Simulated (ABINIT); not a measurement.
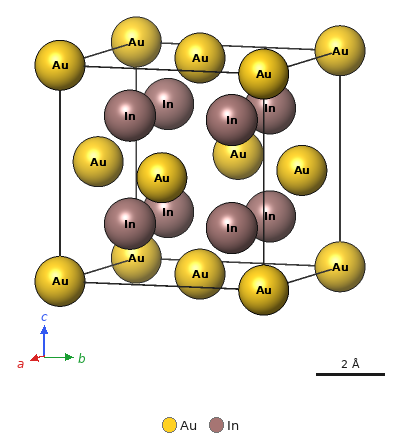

Figure 1. The structure as given in the input (spheres-only view of the cell 4 times as large as that of the calculation, set on its symmetry axes, seen slightly off an axis). An atom can appear more than once, as a periodic image.

**Phonons q calculation, with input and output: In2Au (part 1 of 3)**

System: In2Au (Fm-3m, 3 atoms in the cell).
Method: Kohn-Sham DFT of a periodic cell, LDA, PseudoDojo NC SR LDA v0.4.1 standard, no spin polarisation (ABINIT 10.8.3).

The structure derives from an entry of the Crystallography Open Database.

## Input
```
ndtset 3

pp_dirpath "./"
pseudos "Au.upf, In.upf"

acell 3*1.0
rprim
     0.0000000000     6.1134172511     6.1134172511
     6.1134172511     0.0000000000     6.1134172511
     6.1134172511     6.1134172511     0.0000000000
ntypat 2
znucl 79 49
natom 3
typat 1 2 2
chkprim 0
chksymtnons 0
tolsym 1.0e-6
xred
            0.0            0.0            0.0
            3/4            3/4            3/4
            1/4            1/4            1/4

ecut 952.398519 eV
ecutsm 0.5

ngkpt 6 6 6
nshiftk 1
shiftk 0.0 0.0 0.0

ixc 7

nband 31
occopt 4
tsmear 0.136 eV

nstep 80

prteig 0
prtebands 0
prtwf 0
prtden 0
prtpot 0

kptopt1 1
tolvrs1 1.0e-15
prtwf1 1
tolwfr1 1.0e-14
nbdbuf1 4
nline1 6

rfphon2 1
rfatpol2 1 3
rfdir2 1 1 1
getwfk2 1
kptopt2 3
nqpt2 1
qpt2 1/2 0.0 1/2
tolvrs2 1.0e-10

rfphon3 1
rfatpol3 1 3
rfdir3 1 1 1
getwfk3 1
kptopt3 3
nqpt3 1
qpt3 1/2 1/2 1/2
tolvrs3 1.0e-10
```

Hardware: 4 threads of Arm Neoverse N1, 24 GiB of memory available, shared host.

Launch command:
```bash
mpirun --bind-to none -np 4 abinit run.abi > log 2>&1
```

## Output
```
.Version 10.8.3 of ABINIT
 DATASET    1 : space group Fm -3 m (#225); Bravais cF (face-center cubic)
================================================================================
 Values of the parameters that define the memory need for DATASET  1.
     intxc =       0    ionmov =       0      iscf =       7    lmnmax =       7
     lnmax =       7     mgfft =      48  mpssoang =       4    mqgrid =    3001
     natom =       3  nloc_mem =       1    nspden =       1   nspinor =       1
    nsppol =       1      nsym =      48    n1xccc =    2501    ntypat =       2
    occopt =       4   xclevel =       1
       mpw =        4549          nfft =      110592          nkpt =          16
================================================================================
================================================================================

 DATASET    2 : space group Fm -3 m (#225); Bravais cF (face-center cubic)
================================================================================
 Values of the parameters that define the memory need for DATASET  2 (RF).
     intxc =       0      iscf =       7    lmnmax =       7     lnmax =       7
     mgfft =      48  mpssoang =       4    mqgrid =    3001     natom =       3
  nloc_mem =       1    nspden =       1   nspinor =       1    nsppol =       1
      nsym =      48    n1xccc =    2501    ntypat =       2    occopt =       4
   xclevel =       1
      nfft =      110592          nkpt =         216
================================================================================
================================================================================

 DATASET    3 : space group Fm -3 m (#225); Bravais cF (face-center cubic)
================================================================================
 Values of the parameters that define the memory need for DATASET  3 (RF).
     intxc =       0      iscf =       7    lmnmax =       7     lnmax =       7
     mgfft =      48  mpssoang =       4    mqgrid =    3001     natom =       3
  nloc_mem =       1    nspden =       1   nspinor =       1    nsppol =       1
      nsym =      48    n1xccc =    2501    ntypat =       2    occopt =       4
   xclevel =       1
      nfft =      110592          nkpt =         216
================================================================================
================================================================================

--------------------------------------------------------------------------------
------------- Echo of variables that govern the present computation ------------
--------------------------------------------------------------------------------
 -outvars: echo values of preprocessed input variables --------
            acell      1.0000000000E+00  1.0000000000E+00  1.0000000000E+00 Bohr
              amu      1.96966540E+02  1.14820000E+02
          chkprim           0
      chksymtnons           0
             ecut      3.50000000E+01 Hartree
           ecutsm      5.00000000E-01 Hartree
           getwfk1          0
           getwfk2          1
           getwfk3          1
                       outvar_i_n : Printing only first  50 k-points.
              ixc           7
           jdtset        1    2    3
                       outvar_i_n : Printing only first  50 k-points.
           kptopt1          1
           kptopt2          3
           kptopt3          3
         kptrlatt        6    0    0      0    6    0      0    0    6
          kptrlen      5.18740655E+01
            natom           3
            nband1         31
            nband2         31
            nband3         31
           nbdbuf1          4
           nbdbuf2          2
           nbdbuf3          2
           ndtset           3
            ngfft          48      48      48
             nkpt1         16
             nkpt2        216
             nkpt3        216
            nline1          6
            nline2          4
            nline3          4
             nqpt1          0
             nqpt2          1
             nqpt3          1
            nstep          80
             nsym          48
           ntypat           2
                       prtocc : prtvol=0, do not print more k-points.
                       prtocc : prtvol=0, do not print more k-points.
           occopt           4
        optdriver1          0
        optdriver2          1
        optdriver3          1
           prtden           0
        prtebands           0
           prteig           0
            prtwf1          1
            prtwf2          0
            prtwf3          0
              qpt1     0.00000000E+00  0.00000000E+00  0.00000000E+00
              qpt2     5.00000000E-01  0.00000000E+00  5.00000000E-01
              qpt3     5.00000000E-01  5.00000000E-01  5.00000000E-01
           rfphon1          0
           rfphon2          1
           rfphon3          1
            rprim      0.0000000000E+00  6.1134172511E+00  6.1134172511E+00
                       6.1134172511E+00  0.0000000000E+00  6.1134172511E+00
                       6.1134172511E+00  6.1134172511E+00  0.0000000000E+00
          spgroup         225
           tolsym      1.00000000E-06
           tolvrs1     1.00000000E-15
           tolvrs2     1.00000000E-10
           tolvrs3     1.00000000E-10
           tolwfr1     1.00000000E-14
           tolwfr2     0.00000000E+00
           tolwfr3     0.00000000E+00
           tsmear      4.99790782E-03 Hartree
            typat      1  2  2
                       outvars : Printing only first  50 k-points.
           xangst      0.0000000000E+00  0.0000000000E+00  0.0000000000E+00
                       4.8526216317E+00  4.8526216317E+00  4.8526216317E+00
                       1.6175405439E+00  1.6175405439E+00  1.6175405439E+00
            xcart      0.0000000000E+00  0.0000000000E+00  0.0000000000E+00
                       9.1701258766E+00  9.1701258766E+00  9.1701258766E+00
                       3.0567086255E+00  3.0567086255E+00  3.0567086255E+00
             xred      0.0000000000E+00  0.0000000000E+00  0.0000000000E+00
                       7.5000000000E-01  7.5000000000E-01  7.5000000000E-01
                       2.5000000000E-01  2.5000000000E-01  2.5000000000E-01
            znucl       79.00000   49.00000

================================================================================

 chkinp: Checking input parameters for consistency, jdtset=   1.

 chkinp: Checking input parameters for consistency, jdtset=   2.

 chkinp: Checking input parameters for consistency, jdtset=   3.

================================================================================
== DATASET  1 ==================================================================

--- !DatasetInfo
iteration_state: {dtset: 1, }
dimensions: {natom: 3, nkpt: 16, mband: 31, nsppol: 1, nspinor: 1, nspden: 1, mpw: 4549, }
cutoff_energies: {ecut:  35.0, pawecutdg:  -1.0, }
electrons: {nelect:   4.50000000E+01, charge:   0.00000000E+00, occopt:   4.00000000E+00, tsmear:   4.99790782E-03, }
meta: {optdriver: 0, ionmov: 0, optcell: 0, iscf: 7, paral_kgb: 0, }
...

 Exchange-correlation functional for the present dataset will be:
  LDA: Perdew-Wang 92 LSD fit to Ceperley-Alder data - ixc=7
  J.P.Perdew and Y.Wang, PRB 45, 13244 (1992)

 Real(R)+Recip(G) space primitive vectors, cartesian coordinates (Bohr,Bohr^-1):
 R(1)=  0.0000000  6.1134173  6.1134173  G(1)= -0.0817873  0.0817873  0.0817873
 R(2)=  6.1134173  0.0000000  6.1134173  G(2)=  0.0817873 -0.0817873  0.0817873
 R(3)=  6.1134173  6.1134173  0.0000000  G(3)=  0.0817873  0.0817873 -0.0817873
 Unit cell volume ucvol=  4.5696413E+02 bohr^3
 Angles (23,13,12)=  6.00000000E+01  6.00000000E+01  6.00000000E+01 degrees

 getcut: wavevector=  0.0000  0.0000  0.0000  ngfft=  48  48  48
         ecut(hartree)=     35.000   => boxcut(ratio)=   2.08470

--- Pseudopotential description ------------------------------------------------
- pspini: atom type   1  psp file is ./Au.upf
  79.00000  19.00000  180309                  znucl, zion, pspdat
12 -1012 3 -1 1324                            pspcod,pspxc,lmax,lloc,mmax
     nproj     2     2     2     1

- pspini: atom type   2  psp file is ./In.upf
  49.00000  13.00000  180309                  znucl, zion, pspdat
12 -1012 2 -1 1894                            pspcod,pspxc,lmax,lloc,mmax
     nproj     2     2     2     0

   3.72324898E+03                                ecore*ucvol(ha*bohr**3)
--------------------------------------------------------------------------------

================================================================================

--- !BeginCycle
iteration_state: {dtset: 1, }
solver: {iscf: 7, nstep: 80, nline: 6, wfoptalg: 0, }
tolerances: {tolwfr: 1.00E-14, tolvrs: 1.00E-15, }
...

     iter   Etot(hartree)      deltaE(h)  residm     vres2
 ETOT  1  -279.96577415440    -2.800E+02 5.621E-02 3.436E+02
 ETOT  2  -279.99992102431    -3.415E-02 8.772E-06 5.098E+02
 ETOT  3  -280.08219649083    -8.228E-02 1.082E-03 2.876E+00
 ETOT  4  -280.08264297784    -4.465E-04 4.596E-06 1.396E-01
 ETOT  5  -280.08266091288    -1.794E-05 5.017E-07 1.116E-02
 ETOT  6  -280.08266224309    -1.330E-06 1.851E-08 4.058E-04
 ETOT  7  -280.08266228777    -4.468E-08 9.883E-10 5.087E-06
 ETOT  8  -280.08266228796    -1.901E-10 2.830E-11 8.917E-07
 ETOT  9  -280.08266228805    -9.021E-11 2.048E-12 6.582E-10
 ETOT 10  -280.08266228806    -1.222E-11 9.598E-15 1.102E-10
 ETOT 11  -280.08266228805     1.205E-11 9.872E-15 3.580E-12
 ETOT 12  -280.08266228805    -4.150E-12 9.825E-15 1.540E-14
 ETOT 13  -280.08266228806    -3.979E-12 9.826E-15 1.194E-15
 ETOT 14  -280.08266228806    -6.423E-12 9.829E-15 9.745E-17

 At SCF step   14  max residual=  9.83E-15 < tolwfr=  1.00E-14 AND vres2   =  9.74E-17 < tolvrs=  1.00E-15 =>converged.

 Cartesian components of stress tensor (hartree/bohr^3)
  sigma(1 1)= -6.09998520E-06  sigma(3 2)=  0.00000000E+00
  sigma(2 2)= -6.09998520E-06  sigma(3 1)=  0.00000000E+00
  sigma(3 3)= -6.09998520E-06  sigma(2 1)=  0.00000000E+00

--- !ResultsGS
iteration_state: {dtset: 1, }
comment   : Summary of ground state results
lattice_vectors:
- [  0.0000000,   6.1134173,   6.1134173, ]
- [  6.1134173,   0.0000000,   6.1134173, ]
- [  6.1134173,   6.1134173,   0.0000000, ]
lattice_lengths: [   8.64568,    8.64568,    8.64568, ]
lattice_angles: [ 60.000,  60.000,  60.000, ] # degrees, (23, 13, 12)
lattice_volume:   4.5696413E+02
convergence: {deltae: -6.423E-12, res2:  9.745E-17, residm:  9.829E-15, diffor: null, }
etotal    :  -2.80082662E+02
entropy   :   0.00000000E+00
fermie    :   2.99057079E-01
cartesian_stress_tensor: # hartree/bohr^3
- [ -6.09998520E-06,   0.00000000E+00,   0.00000000E+00, ]
- [  0.00000000E+00,  -6.09998520E-06,   0.00000000E+00, ]
- [  0.00000000E+00,   0.00000000E+00,  -6.09998520E-06, ]
pressure_GPa:   1.7947E-01
xred      :
- [  0.0000E+00,   0.0000E+00,   0.0000E+00, Au]
- [  7.5000E-01,   7.5000E-01,   7.5000E-01, In]
- [  2.5000E-01,   2.5000E-01,   2.5000E-01, In]
cartesian_forces: # hartree/bohr
- [ -8.02900841E-31,   5.73500601E-31,  -8.02900841E-31, ]
- [  2.29400240E-31,  -2.52340264E-30,   4.35860457E-30, ]
- [  5.73500601E-31,   1.94990204E-30,  -3.55570373E-30, ]
force_length_stats: {min:   1.27208587E-30, max:   5.04158895E-30, mean:   3.46976277E-30, }
...

 Integrated electronic density in atomic spheres:
 ------------------------------------------------
 Atom  Sphere_radius  Integrated_density
    1        2.00000         15.58878583
    2        2.00000          9.91665151
    3        2.00000          9.91665151
================================================================================

 ----iterations are completed or convergence reached----

 Mean square residual over all n,k,spin=   20.849E-16; max=  98.287E-16
 reduced coordinates (array xred) for    3 atoms
       0.000000000000      0.000000000000      0.000000000000
       0.750000000000      0.750000000000      0.750000000000
       0.250000000000      0.250000000000      0.250000000000
 rms dE/dt=  1.5554E-29; max dE/dt=  1.2622E-29; dE/dt below (all hartree)
    1       0.000000000000      0.000000000000      0.000000000000
    2      -0.000000000000     -0.000000000000      0.000000000000
    3       0.000000000000      0.000000000000     -0.000000000000

 cartesian coordinates (angstrom) at end:
    1      0.00000000000000     0.00000000000000     0.00000000000000
    2      4.85262163174300     4.85262163174300     4.85262163174300
    3      1.61754054391433     1.61754054391433     1.61754054391433
```

The ABINIT run behind this needed 44 min of wall time on 4 MPI ranks of Arm Neoverse N1. The machine was shared with other jobs, which can slow a run.
